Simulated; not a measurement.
# CH4OSSi: a spread of methods and bases

Aim: run CH4OSSi under a spread of inputs, and see what each costs and gives.

The runs use an electronic-structure code, Gaussian basis; the settings change from run to run.

### Step 1. The geometry

An earlier PBE0-D4 in a triple-zeta def2 set relaxation fixed the geometry.

SMILES `SC1O[SiH2]1`, 8 atoms, charge 0, spin multiplicity 1.

Atoms are counted from 1 here; the program's logs count them from 0.

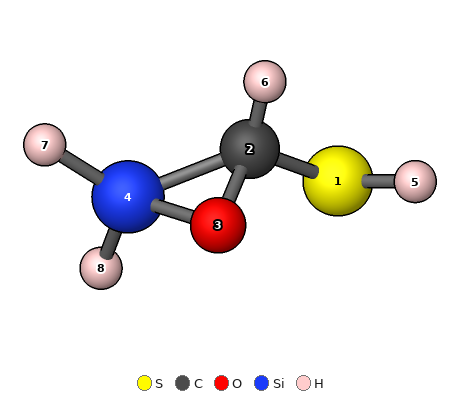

The structure; sulfur yellow, carbon dark grey, oxygen red, silicon blue, hydrogen pink; atoms are numbered from 1 in the order of the file.

### Step 2. r2SCAN/STO-3G

Options: unrestricted orbitals, D3(BJ) with three-body dispersion, high accuracy.

The input, in.yaml:

```yaml
crystal:
  periodic: [false, false, false]
  atoms:
    - {symbol: S, position_ang: [-1.899691, 0.185846, -0.412855]}
    - {symbol: C, position_ang: [-0.339563, 0.201934, 0.420612]}
    - {symbol: O, position_ang: [0.758503, 0.934634, -0.228515]}
    - {symbol: Si, position_ang: [1.081260, -0.694007, -0.257939]}
    - {symbol: H, position_ang: [-2.281380, 1.439895, -0.104110]}
    - {symbol: H, position_ang: [-0.402715, 0.435843, 1.480536]}
    - {symbol: H, position_ang: [2.177998, -1.176803, 0.606759]}
    - {symbol: H, position_ang: [0.997789, -1.384540, -1.560188]}
basis:
  gaussian: {orbitals: STO-3G}
magnetization: {spin_polarized: true, initial_magnetization: 0}
hamiltonian: {xc: {name: r2SCAN}, dispersion: d3bjatm}
accuracy: high
output: {forces: true}
```

On the command line:

```sh
$ dft run in.yaml --threads 2 --pin off --events-out ev --progress --plain --max-ram 4352MiB
```

The log of the run, shortened:

```text
Functional definition: r2SCAN
  name "r2SCAN"
  cite "Furness, Kaplan, Ning, Perdew & Sun, J. Phys. Chem. Lett. 11, 8208 (2020) doi:10.1021/acs.jpclett.0c02405"
  cite "Furness, Kaplan, Ning, Perdew & Sun, J. Phys. Chem. Lett. 11, 9248 (2020) doi:10.1021/acs.jpclett.0c03077"
  parent r2scan
[...]
653 factors; integrals over basis functions are off by at most 1.6e-8 eV
[...]
mean field -21605.95299876 eV, -794.0041276634 hartree, gradient 8.9e-8 eV, S^2 0.000000; 0 other end points of the search recorded, 0 dependent functions left out
[...]
reference -21605.95299973 eV, -794.0041276990 hartree; 24, 24 occupied and 8, 8 virtual orbitals, 653 factors
Total energy: -21606.00003771 eV, -794.0058563129 hartree
Atom 0 at    -1.899691     0.185846    -0.412855 Å, force    -1.214208    -0.750584    -0.861488 eV/Å
Atom 1 at    -0.339563     0.201934     0.420612 Å, force     0.272369    -0.580391     0.132035 eV/Å
Atom 2 at     0.758503     0.934634    -0.228515 Å, force     0.550202     3.326576    -0.534354 eV/Å
Atom 3 at     1.081260    -0.694007    -0.257939 Å, force     0.922195    -3.058164    -0.074318 eV/Å
Atom 4 at    -2.281380     1.439895    -0.104110 Å, force     0.026373     0.523045     0.281045 eV/Å
Atom 5 at    -0.402715     0.435843     1.480536 Å, force    -0.047827     0.069452     0.854853 eV/Å
Atom 6 at     2.177998    -1.176803     0.606759 Å, force    -0.519358     0.195209    -0.402329 eV/Å
Atom 7 at     0.997789    -1.384540    -1.560188 Å, force     0.010254     0.274858     0.604556 eV/Å
Dipole moment:     0.132072    -0.187955     0.110516 e Å
```

Wall time 5.5 s (2 threads of Arm Neoverse V2, shared host).

Largest force 3.414 eV/Å, dipole 1.22 D, ⟨S²⟩ 0.000.

### Step 3. PBEsol/cc-pVDZ

This run has D3(BJ) with three-body dispersion.

in.yaml: that of step 2 with these lines changed.

```diff
@@ -12,6 +12,4 @@
 basis:
-  gaussian: {orbitals: STO-3G}
-magnetization: {spin_polarized: true, initial_magnetization: 0}
-hamiltonian: {xc: {name: r2SCAN}, dispersion: d3bjatm}
-accuracy: high
+  gaussian: {orbitals: cc-pVDZ}
+hamiltonian: {xc: {name: PBEsol}, dispersion: d3bjatm}
 output: {forces: true}
```

Launched as before.

The log of the run, shortened:

```text
Functional definition: PBEsol
  name "PBEsol"
  cite "Perdew et al., Phys. Rev. Lett. 100, 136406 (2008) doi:10.1103/PhysRevLett.100.136406"
  cite "Perdew, Burke & Ernzerhof, Phys. Rev. Lett. 77, 3865 (1996) doi:10.1103/PhysRevLett.77.3865"
  parent pbesol
[...]
1036 factors; their error is unknown
[...]
mean field -21805.56001364 eV, -801.3395501617 hartree, gradient 1.1e-5 eV, S^2 0.000000; 0 other end points of the search recorded, 0 dependent functions left out
[...]
reference -21805.56004715 eV, -801.3395513933 hartree; 24, 24 occupied and 60, 60 virtual orbitals, 1036 factors
Total energy: -21805.63019398 eV, -801.3421292419 hartree
Atom 0 at    -1.899691     0.185846    -0.412855 Å, force    -0.274969    -0.742942    -0.443261 eV/Å
Atom 1 at    -0.339563     0.201934     0.420612 Å, force    -0.123246     0.200450    -0.158230 eV/Å
Atom 2 at     0.758503     0.934634    -0.228515 Å, force    -0.223272     1.848978    -0.027553 eV/Å
Atom 3 at     1.081260    -0.694007    -0.257939 Å, force     0.547230    -1.726734    -0.156848 eV/Å
Atom 4 at    -2.281380     1.439895    -0.104110 Å, force    -0.163247     0.660676     0.173049 eV/Å
Atom 5 at    -0.402715     0.435843     1.480536 Å, force    -0.024449     0.116428     0.727816 eV/Å
Atom 6 at     2.177998    -1.176803     0.606759 Å, force     0.340854    -0.144495     0.321623 eV/Å
Atom 7 at     0.997789    -1.384540    -1.560188 Å, force    -0.078901    -0.212361    -0.436595 eV/Å
Dipole moment:     0.118857    -0.158157     0.176590 e Å
```

Wall time 1.1 s (2 threads of Arm Neoverse V2, shared host).

Largest force 1.863 eV/Å, dipole 1.27 D.

### Step 4. BHLYP/def2-SVP

Options: charge -1, multiplicity 2, restricted open-shell orbitals, density fitting with cc-pVTZ-jkfit, D3(BJ) dispersion.

in.yaml: that of step 3 with these lines changed.

```diff
@@ -12,4 +12,6 @@
 basis:
-  gaussian: {orbitals: cc-pVDZ}
-hamiltonian: {xc: {name: PBEsol}, dispersion: d3bjatm}
+  gaussian: {orbitals: def2-SVP, fitting: {mean_field: cc-pVTZ-jkfit}}
+total_charge: -1
+magnetization: {spin_polarized: false, initial_magnetization: 1}
+hamiltonian: {xc: {name: BHLYP}, dispersion: d3bj}
 output: {forces: true}
```

The command is unchanged.

The log of the run, shortened:

```text
Functional definition: BHLYP
  name "BHLYP"
  cite "Becke, J. Chem. Phys. 98, 1372 (1993) doi:10.1063/1.464304"
  cite "Becke, Phys. Rev. A 38, 3098 (1988) doi:10.1103/PhysRevA.38.3098"
  cite "Lee, Yang & Parr, Phys. Rev. B 37, 785 (1988) doi:10.1103/PhysRevB.37.785"
[...]
520 factors; integrals over basis functions are off by at most 1.4e-1 eV
[...]
mean field -21849.26536323 eV, -802.9456921347 hartree, gradient 4.1e-5 eV, S^2 0.750000; 2 other end points of the search recorded, 0 dependent functions left out
[...]
reference -21849.26552178 eV, -802.9456979611 hartree; 25, 24 occupied and 59, 60 virtual orbitals, 520 factors
Total energy: -21849.52982878 eV, -802.9554110645 hartree
Atom 0 at    -1.899691     0.185846    -0.412855 Å, force    -0.246950     0.277444     0.161930 eV/Å
Atom 1 at    -0.339563     0.201934     0.420612 Å, force    -0.219571     0.900885     0.181130 eV/Å
Atom 2 at     0.758503     0.934634    -0.228515 Å, force    -0.884442     1.396054     0.310097 eV/Å
Atom 3 at     1.081260    -0.694007    -0.257939 Å, force     1.566011    -3.246695    -0.515256 eV/Å
Atom 4 at    -2.281380     1.439895    -0.104110 Å, force    -0.264036     0.107905    -0.161056 eV/Å
Atom 5 at    -0.402715     0.435843     1.480536 Å, force    -0.282524     0.152478     0.213026 eV/Å
Atom 6 at     2.177998    -1.176803     0.606759 Å, force     0.188415     0.215458    -0.078896 eV/Å
Atom 7 at     0.997789    -1.384540    -1.560188 Å, force     0.143098     0.196471    -0.110976 eV/Å
Dipole moment:    -0.694235     0.376268     0.178318 e Å
```

It took 2.1 s on 2 threads of Arm Neoverse V2, shared host.

Largest force 3.641 eV/Å.

### Step 5. rPW86-PBE/def2-TZVP

Set apart from the defaults: multiplicity 3, coordinates scaled by 0.92, a point charge of 0.50 e beside it, rVV10 dispersion, high accuracy.

The input, in.yaml:

```yaml
crystal:
  periodic: [false, false, false]
  atoms:
    - {symbol: S, position_ang: [-1.747715, 0.170978, -0.379827]}
    - {symbol: C, position_ang: [-0.312398, 0.185779, 0.386963]}
    - {symbol: O, position_ang: [0.697823, 0.859863, -0.210234]}
    - {symbol: Si, position_ang: [0.994760, -0.638487, -0.237304]}
    - {symbol: H, position_ang: [-2.098870, 1.324703, -0.095781]}
    - {symbol: H, position_ang: [-0.370498, 0.400976, 1.362093]}
    - {symbol: H, position_ang: [2.003758, -1.082659, 0.558219]}
    - {symbol: H, position_ang: [0.917966, -1.273776, -1.435373]}
basis:
  gaussian: {orbitals: def2-TZVP, point_charges: [{charge: 0.50, position_ang: [4.746, -0.742, 0.498]}]}
magnetization: {spin_polarized: true, initial_magnetization: 2}
hamiltonian: {xc: {name: rPW86-PBE}, dispersion: rvv10}
accuracy: high
output: {forces: true}
```

The command is unchanged.

The log of the run, shortened:

```text
Functional definition: rPW86-PBE+rVV10
  name "rPW86-PBE+rVV10"
  cite "Murray, Lee & Langreth, J. Chem. Theory Comput. 5, 2754 (2009) doi:10.1021/ct900365q"
  cite "Perdew, Burke & Ernzerhof, Phys. Rev. Lett. 77, 3865 (1996) doi:10.1103/PhysRevLett.77.3865"
  cite "Vydrov & Van Voorhis, J. Chem. Phys. 133, 244103 (2010) doi:10.1063/1.3521275"
  cite "Sabatini, Gorni & de Gironcoli, Phys. Rev. B 87, 041108(R) (2013) doi:10.1103/PhysRevB.87.041108"
  parent "pbe"
[...]
2888 factors; integrals over basis functions are off by at most 3.5e-9 eV
[...]
mean field -21875.41950347 eV, -803.9068390606 hartree, gradient 3.5e-8 eV, S^2 2.004679; 8 other end points of the search recorded, 0 dependent functions left out
[...]
reference -21875.41951629 eV, -803.9068395317 hartree; 25, 23 occupied and 135, 137 virtual orbitals, 2888 factors
Total energy: -21875.41951629 eV, -803.9068395317 hartree
Atom 0 at    -1.747715     0.170978    -0.379827 Å, force    -3.988013    -4.485889    -2.482286 eV/Å
Atom 1 at    -0.312398     0.185779     0.386963 Å, force    -3.434785     3.909327     1.645189 eV/Å
Atom 2 at     0.697823     0.859863    -0.210234 Å, force     0.059585     7.797404    -0.633498 eV/Å
Atom 3 at     0.994760    -0.638487    -0.237304 Å, force     6.671957    -9.000107    -2.553373 eV/Å
Atom 4 at    -2.098870     1.324703    -0.095781 Å, force    -0.682295     4.095391     0.181934 eV/Å
Atom 5 at    -0.370498     0.400976     1.362093 Å, force    -0.197531    -0.231806     4.556105 eV/Å
Atom 6 at     2.003758    -1.082659     0.558219 Å, force     2.050017    -0.884188     1.894789 eV/Å
Atom 7 at     0.917966    -1.273776    -1.435373 Å, force    -0.289034    -1.214238    -2.524346 eV/Å
Dipole moment:    -1.085648     0.530591     0.269956 e Å
```

Run time: 1.8 min. Hardware: 2 threads of Arm Neoverse V2, shared host; peak memory 1 GiB.

Largest force 11.491 eV/Å, dipole 5.95 D, ⟨S²⟩ 2.005.

### Step 6. B97M-V/cc-pVTZ

This run has coordinates scaled by 1.12, a point charge of 0.50 e beside it.

The input, in.yaml:

```yaml
crystal:
  periodic: [false, false, false]
  atoms:
    - {symbol: S, position_ang: [-2.127653, 0.208147, -0.462398]}
    - {symbol: C, position_ang: [-0.380310, 0.226166, 0.471085]}
    - {symbol: O, position_ang: [0.849524, 1.046790, -0.255937]}
    - {symbol: Si, position_ang: [1.211012, -0.777288, -0.288892]}
    - {symbol: H, position_ang: [-2.555146, 1.612682, -0.116604]}
    - {symbol: H, position_ang: [-0.451041, 0.488145, 1.658201]}
    - {symbol: H, position_ang: [2.439358, -1.318020, 0.679570]}
    - {symbol: H, position_ang: [1.117524, -1.550684, -1.747410]}
basis:
  gaussian: {orbitals: cc-pVTZ, point_charges: [{charge: 0.50, position_ang: [5.756, 0.216, -0.220]}]}
hamiltonian: {xc: {name: B97M-V}}
output: {forces: true}
```

Launched as before.

The log of the run, shortened:

```text
Functional definition: B97M-V
  name "B97M-V"
  cite "Mardirossian & Head-Gordon, J. Chem. Phys. 142, 074111 (2015) doi:10.1063/1.4907719"
  cite "Becke, J. Chem. Phys. 107, 8554 (1997) doi:10.1063/1.475007"
  cite "Vydrov & Van Voorhis, J. Chem. Phys. 133, 244103 (2010) doi:10.1063/1.3521275"
  # Of w^i u^j: cxij and so on, Table III.
[...]
  gx(w, u) = cx00 + cx01*u + cx02*u^2 + (cx10 + cx11*u)*w
  gss(w, u) = css00 + css02*u^2 + css10*w + (css32*w^3 + css42*w^4)*u^2
  gos(w, u) = cos00 + cos01*u + cos03*u^3 + cos10*w + cos32*w^3*u^2
[...]
      + integral(e_c_pw_mod_opposite_spin*gos(b97_w_opposite, b97_u_opposite)) + vv10(b, c)
1114 factors; their error is unknown
[...]
mean field -21855.64874020 eV, -803.1802769117 hartree, gradient 8.6e-5 eV, S^2 0.000000; 0 other end points of the search recorded, 0 dependent functions left out
[...]
reference -21855.64879884 eV, -803.1802790665 hartree; 24, 24 occupied and 160, 160 virtual orbitals, 1114 factors
Total energy: -21855.64879884 eV, -803.1802790665 hartree
Atom 0 at    -2.127653     0.208147    -0.462398 Å, force     1.833755     2.572592     1.867158 eV/Å
Atom 1 at    -0.380310     0.226166     0.471085 Å, force     1.464331     0.192928    -0.178790 eV/Å
Atom 2 at     0.849524     1.046790    -0.255937 Å, force    -1.165219    -4.228233     1.029265 eV/Å
Atom 3 at     1.211012    -0.777288    -0.288892 Å, force    -1.991442     2.800066     0.458298 eV/Å
Atom 4 at    -2.555146     1.612682    -0.116604 Å, force     0.908047    -2.591757    -0.568353 eV/Å
Atom 5 at    -0.451041     0.488145     1.658201 Å, force     0.199180    -0.543537    -3.272662 eV/Å
Atom 6 at     2.439358    -1.318020     0.679570 Å, force    -1.448945     0.735285    -1.232122 eV/Å
Atom 7 at     1.117524    -1.550684    -1.747410 Å, force     0.200761     1.041017     1.889267 eV/Å
Dipole moment:    -0.067082    -0.261105     0.167667 e Å
```

Wall time 10 s (2 threads of Arm Neoverse V2, shared host).

Largest force 4.505 eV/Å, dipole 1.52 D.

(Part 1 of 2 ends here.)
